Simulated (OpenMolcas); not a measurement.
# S12h/ANO-RCC-VTZP (DKH2) run of BBr2Cl (dibromo(chloro)borane)

What is the energy change on altering one bond length of BBr2Cl (dibromo(chloro)borane) at S12h/ANO-RCC-VTZP (DKH2)? 

The calculation is run with OpenMolcas 26.06.

## Step 1: The structure to begin with

The species is BBr2Cl (4 atoms), meant as a singlet with charge 0. As SMILES, `ClB(Br)Br`. Geometry: relaxed at PBE0-D4/def2-TZVP.

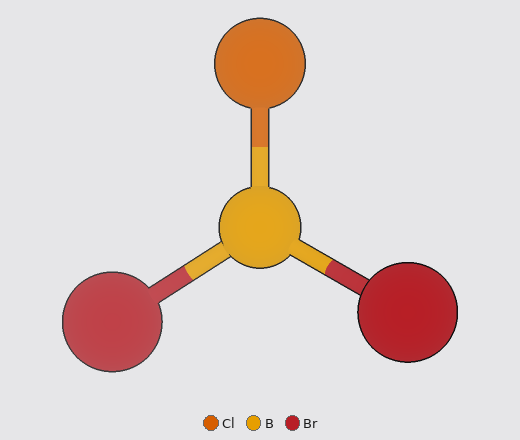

Viewed from a chosen angle; chlorine orange, boron amber, bromine red.

## Step 2: A single-point energy at S12h/ANO-RCC-VTZP (DKH2)

Contents of struct.xyz:

```xyz
4

Cl    -0.203300    -1.644940     0.633550
B     -0.004820    -0.039040     0.015030
Br     1.283490     1.123730     0.785650
Br    -1.075360     0.560270    -1.434250
```

Contents of job.inp:

```
&GATEWAY
  Coord=struct.xyz
  Basis=ANO-RCC-VTZP
  Group=NoSym

&SEWARD
  Relativistic=R02O02
  Expert

&SCF
  KSDFT=S12H
  PrOrbitals=0
```

On the command line:

```console
$ export MOLCAS_MEM=1860
$ pymolcas job.inp > job.log
```

Output:

```text
--- Start Module: gateway ---

                                              &GATEWAY

                       available to each process: 1.9 GB of memory, 1 thread

++    Symmetry information:
      ---------------------

                    Character Table for C1

                             E
                    a        1  x, y, xy, Rz, z, xz, Ry, yz, Rx, I
--

++    Basis set information:
      ----------------------

      Basis set label: CL.ANO-RCC...5S4P2D1F.

      Electronic valence basis set:
      ------------------
      Associated Effective Charge  17.000000 au
      Associated Actual Charge     17.000000 au
      Nuclear Model: Point charge

      Shell  nPrim  nBasis  Cartesian Spherical Contaminant
         s      17       5        X
         p      12       4        X
         d       5       2                 X
         f       4       1                 X

      Basis set label: B.ANO-RCC...4S3P2D1F.

      Electronic valence basis set:
      ------------------
      Associated Effective Charge   5.000000 au
      Associated Actual Charge      5.000000 au
      Nuclear Model: Point charge

      Shell  nPrim  nBasis  Cartesian Spherical Contaminant
         s      14       4        X
         p       9       3        X
         d       5       2                 X
         f       3       1                 X

      Basis set label: BR.ANO-RCC...6S5P3D1F.

      Electronic valence basis set:
      ------------------
      Associated Effective Charge  35.000000 au
      Associated Actual Charge     35.000000 au
      Nuclear Model: Point charge

      Shell  nPrim  nBasis  Cartesian Spherical Contaminant
         s      20       6        X
         p      17       5        X
         d      11       3                 X
         f       4       1                 X
--

++    Molecular structure info:
      -------------------------

                    ************************************************
                    **** Cartesian Coordinates / bohr, angstrom ****
                    ************************************************

     Center  Label                x              y              z                     x              y              z
        1      CL1             -0.384181      -3.108486       1.197236             -0.203300      -1.644940       0.633550
        2      B2              -0.009108      -0.073775       0.028403             -0.004820      -0.039040       0.015030
        3      BR3              2.425445       2.123542       1.484663              1.283490       1.123730       0.785650
        4      BR4             -2.032136       1.058757      -2.710340             -1.075360       0.560270      -1.434250

                    ***************************************
                    *    InterNuclear Distances / bohr    *
                    ***************************************

               1 CL1           2 B2            3 BR3           4 BR4
    1 CL1      0.000000
    2 B2       3.273580        0.000000
    3 BR3      5.945648        3.588307        0.000000
    4 BR4      5.945655        3.588311        6.213038        0.000000

                    *******************************************
                    *    InterNuclear Distances / angstrom    *
                    *******************************************

               1 CL1           2 B2            3 BR3           4 BR4
    1 CL1      0.000000
    2 B2       1.732304        0.000000
    3 BR3      3.146301        1.898850        0.000000
    4 BR4      3.146305        1.898853        3.287798        0.000000
--

            Nuclear Potential Energy            520.81673699 au

--- Stop Module: gateway /rc=_RC_ALL_IS_WELL_ ---

--- Start Module: seward ---

                                              &SEWARD

                       available to each process: 1.9 GB of memory, 1 thread

 ###############################################################################
 ###    WARNING:  EXPERT option is ON!                                       ###
 ###############################################################################
               SEWARD will generate:
                  Multipole Moment integrals up to order  2
                  Kinetic Energy integrals
                  Nuclear Attraction integrals (point charge)
                  One-Electron Hamiltonian integrals
                  Velocity integrals
                  Relativistic Douglas-Kroll-Hess integrals:
                    - Parametrization         : OPT
                    - DKH order of Hamiltonian: 2
                    - DKH order of Properties : 2
                         - multipole moment operators
                         - electric potential operators
                         - contact operators
                  Orbital angular momentum around (  0.0859   0.6949  -0.2676 )
                  Velocity quadrupole around (  0.0859   0.6949  -0.2676 )
                  Atomic mean-field integrals
                  Two-Electron Repulsion integrals

                   Integrals are discarded if absolute value <: 1.00E-14
                   Integral cutoff threshold is set to       <: 1.00E-16

            Nuclear Potential Energy            520.81673699 au

      Basis set specifications :
      Symmetry species         a
      Basis functions          150

--- Stop Module: seward /rc=_RC_ALL_IS_WELL_ ---
--- Module seward spent 54 seconds ---

--- Start Module: scf ---

                                                &SCF

                       available to each process: 1.9 GB of memory, 1 thread

 ###############################################################################
 ###     Minimized-density-differences option turned off!                    ###
 ###############################################################################
++    Input section:
      --------------

      Header of the integral files:

      Cartesian coordinates in angstrom:
      -----------------------------------------------------
      No.  Label        X            Y            Z
      -----------------------------------------------------
       1   CL1       -0.20330000  -1.64494000   0.63355000
       2   B2        -0.00482000  -0.03904000   0.01503000
       3   BR3        1.28349000   1.12373000   0.78565000
       4   BR4       -1.07536000   0.56027000  -1.43425000
      -----------------------------------------------------
      Nuclear repulsion energy =  520.81673699
--

++    Orbital specifications:
      -----------------------

      Symmetry species               1
                                     a
      Frozen orbitals                0
      Occupied orbitals             46
      Secondary orbitals           104
      Deleted orbitals               0
      Total number of orbitals     150
      Number of basis functions    150
--

      Molecular charge                           0.000

      Numerical integration parameters
      --------------------------------
      Radial quadrature type:                         MHL
      Size of radial grid:                            75
      Lebedev angular grid:                           29
      Angular grid pruned with the crowding factor:  3.00E+00
                                 and fading factor:  6.00E+00
      Screening threshold for integral computation:   1.00E-11
      Radial quadrature accuracy:                     1.00E-25
      Maximum batch size:                             128
      AO values are stored on disk
      The same grid will be used for all iterations.

      DFT functional specifications
      -----------------------------
      Using Libxc version: 6.2.2
      Please cite the following reference:
      S. Lehtola, C. Steigemann, M. J.T. Oliveira, and M. A.L. Marques.,  SoftwareX 7, 1–5 (2018) doi:10.1016/j.softx.2017.11.002

      * Swart 2012 hybrid exchange
        - M. Swart.,  Chem. Phys. Lett. 580, 166 - 171 (2013) doi:10.1016/j.cplett.2013.06.045
      * Perdew, Burke & Ernzerhof
        - J. P. Perdew, K. Burke, and M. Ernzerhof.,  Phys. Rev. Lett. 77, 3865 (1996) doi:10.1103/PhysRevLett.77.3865
        - J. P. Perdew, K. Burke, and M. Ernzerhof.,  Phys. Rev. Lett. 78, 1396 (1997) doi:10.1103/PhysRevLett.78.1396

++    Optimization specifications:
      ----------------------------

      SCF Algorithm: Conventional
      D(i)-D(i-1) density differences are used
      Number of density matrices in core                 5
      Maximum number of NDDO SCF iterations            400
      Maximum number of HF SCF iterations              400
      Threshold for SCF energy change             1.00E-09
      Threshold for density matrix                1.00E-04
      Threshold for Fock matrix                   1.50E-04
      Threshold for linear dependence             1.00E-09
      Threshold at which DIIS is turned on        1.50E-01
      Maximum depth in the DIIS procedure                5
      Maximum depth in the BFGS Hessian update          30
      Threshold at which QNR/C2DIIS is turned on  7.50E-02
      Threshold for Norm(delta) (QNR/C2DIIS)      1.00E-03
      All orbitals punched on: SCFORB
--

      Input vectors read from INPORB
      Orbital file label: *Guess orbitals

++ Convergence information
                                   S12H       iterations: Energy and convergence statistics

Iter     Tot. S12H       One-elec.       Two-elec.     Energy      Max Dij or  Max Fij      DNorm      TNorm      AccCon     Time
         Energy          Energy          Energy        Change      Delta Norm                                                in Sec.

 The total and one-electron energies are shifted by a value of      5000. a.u.

   1  -698.594362386 -4115.066601090  2895.655501718   0.00E+00    5.34E-01*   2.47E-01*    1.36E+01   5.66E+02   None         2.
   2  -698.330343720 -4124.796365669  2905.649284962   2.64E-01*   1.24E-01*   8.76E-02*    2.77E+00   5.68E+02   EDIIS        2.
   3  -698.880679486 -4122.272375953  2902.574959481  -5.50E-01*   3.41E-02*   7.69E-03*    8.73E-01   5.67E+02   c2DIIS       2.
   4  -698.882221414 -4118.764776441  2899.065818041  -1.54E-03*   3.86E-02*   5.06E-03*    2.43E-01   5.67E+02   QNRc2DIIS    2.
   5  -698.882536052 -4121.631474311  2901.932201273  -3.15E-04*   1.83E-02*   5.04E-03*    1.72E-01   5.67E+02   QNRc2DIIS    2.
   6  -698.883327846 -4120.441362683  2900.741297852  -7.92E-04*   3.57E-03*   1.20E-03*    7.94E-02   5.67E+02   QNRc2DIIS    2.
   7  -698.883358808 -4120.340335881  2900.640240087  -3.10E-05*   6.57E-04    1.93E-04*    1.43E-02   5.67E+02   QNRc2DIIS    2.
   8  -698.883359381 -4120.350651237  2900.650554870  -5.73E-07*   2.70E-04    9.33E-05     2.97E-03   5.67E+02   QNRc2DIIS    2.
   9  -698.883359513 -4120.354194788  2900.654098288  -1.32E-07*   4.48E-05    2.42E-05     1.21E-03   5.67E+02   QNRc2DIIS    2.
  10  -698.883359519 -4120.351231152  2900.651134647  -5.84E-09*   1.23E-05    5.30E-06     3.35E-04   5.67E+02   QNRc2DIIS    2.
  11  -698.883359519 -4120.351749882  2900.651653376  -3.95E-10    3.46E-06    1.11E-06     6.43E-05   5.67E+02   QNRc2DIIS    2.

       Convergence after  11 Iterations
--

 *****************************************************************************************************************************
 *                                             SCF/KS-DFT Program, Final results                                             *
 *                                                       Final Results                                                       *
 *****************************************************************************************************************************

::    Total KS-DFT energy                           -5698.8833595194
      One-electron energy                           -9120.3517498818
      Two-electron energy                            2900.6516533765
      Nuclear repulsion energy                        520.8167369860
      Kinetic energy (interpolated)                  6086.6149152604
      Virial theorem                                    0.9362976694
      Total spin, S(S+1)                                0.0000000000
      Total spin, S                                     0.0000000000
      Max non-diagonal density matrix element           0.0000022543
      Max non-diagonal Fock matrix element              0.0000004095

      No orbitals printed

++    Molecular charges:
      ------------------

      Mulliken charges per centre
      ---------------------------

                CL1     B2      BR3     BR4
      Total   17.0094  4.9287 35.0309 35.0309

      N-E     -0.0094  0.0713 -0.0309 -0.0309

      Total electronic charge=   92.000000

      Total            charge=   -0.000000
--

++    Static properties:
      ------------------

      LoProp Charges per center

                   CL1      B2       BR3      BR4
      Nuclear     17.0000   5.0000  35.0000  35.0000
      Electronic -17.0142  -5.0173 -34.9843 -34.9843

      Total       -0.0142  -0.0173   0.0157   0.0157
--

++    Natural Bond Order analysis
      ---------------------------
      Based on LoProp computed density
      -------------------------------------------------------------------------------------
      Atom A       Atom B       Bond Order
      -------------------------------------------------------------------------------------
      NBO located      0.951 non-bonded electrons on atom CL1
      NBO located      0.997 non-bonded electrons on atom CL1
      NBO located      1.000 non-bonded electrons on atom CL1
      NBO located      1.000 non-bonded electrons on atom CL1
      NBO located      1.000 non-bonded electrons on atom CL1
      NBO located      1.000 non-bonded electrons on atom CL1
      NBO located      0.990 non-bonded electrons on atom B2
      NBO located      1.018 non-bonded electrons on atom BR3
      NBO located      0.996 non-bonded electrons on atom BR3
      NBO located      1.000 non-bonded electrons on atom BR3
      NBO located      1.000 non-bonded electrons on atom BR3
      NBO located      1.000 non-bonded electrons on atom BR3
      NBO located      1.000 non-bonded electrons on atom BR3
      NBO located      1.000 non-bonded electrons on atom BR3
      NBO located      1.000 non-bonded electrons on atom BR3
      NBO located      1.000 non-bonded electrons on atom BR3
      NBO located      1.000 non-bonded electrons on atom BR3
      NBO located      1.000 non-bonded electrons on atom BR3
      NBO located      1.000 non-bonded electrons on atom BR3
      NBO located      1.000 non-bonded electrons on atom BR3
      NBO located      1.000 non-bonded electrons on atom BR3
      NBO located      1.000 non-bonded electrons on atom BR3
      NBO located      1.012 non-bonded electrons on atom BR4
      NBO located      0.996 non-bonded electrons on atom BR4
      NBO located      1.000 non-bonded electrons on atom BR4
      NBO located      1.000 non-bonded electrons on atom BR4
      NBO located      1.000 non-bonded electrons on atom BR4
      NBO located      1.000 non-bonded electrons on atom BR4
      NBO located      1.000 non-bonded electrons on atom BR4
      NBO located      1.000 non-bonded electrons on atom BR4
      NBO located      1.000 non-bonded electrons on atom BR4
      NBO located      1.000 non-bonded electrons on atom BR4
      NBO located      1.000 non-bonded electrons on atom BR4
      NBO located      1.000 non-bonded electrons on atom BR4
      NBO located      1.000 non-bonded electrons on atom BR4
      NBO located      1.000 non-bonded electrons on atom BR4
      NBO located      1.000 non-bonded electrons on atom BR4
      The remaining   10.160 electrons are to be considered as diffuse
--

++    Molecular properties:
      ---------------------

      Charge (e):
                      =   -0.0000
      Dipole Moment (debye):
      Origin of the operator (angstrom)=    0.0454    0.3677   -0.1416
                   X=  5.9428E-03               Y=  4.8017E-02               Z= -1.8492E-02           Total=  5.1796E-02
      Quadrupole Moment (debye*angstrom):
      Origin of the operator (angstrom)=    0.0454    0.3677   -0.1416
                  XX= -5.3385E+01              XY=  1.6935E-02              XZ=  2.1923E-01              YY= -5.3872E+01
                  YZ=  1.5900E-01              ZZ= -5.3448E+01
      In traceless form (debye*angstrom)
                  XX=  2.7495E-01              XY=  2.5403E-02              XZ=  3.2884E-01              YY= -4.5548E-01
                  YZ=  2.3850E-01              ZZ=  1.8053E-01
--

--- Stop Module: scf /rc=_RC_ALL_IS_WELL_ ---
--- Module scf spent 23 seconds ---

.##################.
.# Happy landing! #.
.##################.

    Timing: Wall=78.14 User=72.00 System=6.12
```

Run time: 78 s. Hardware: 1 thread of Arm Neoverse V2, shared host; peak memory 0.99 GiB.

(Continued in part 2 of 2.)
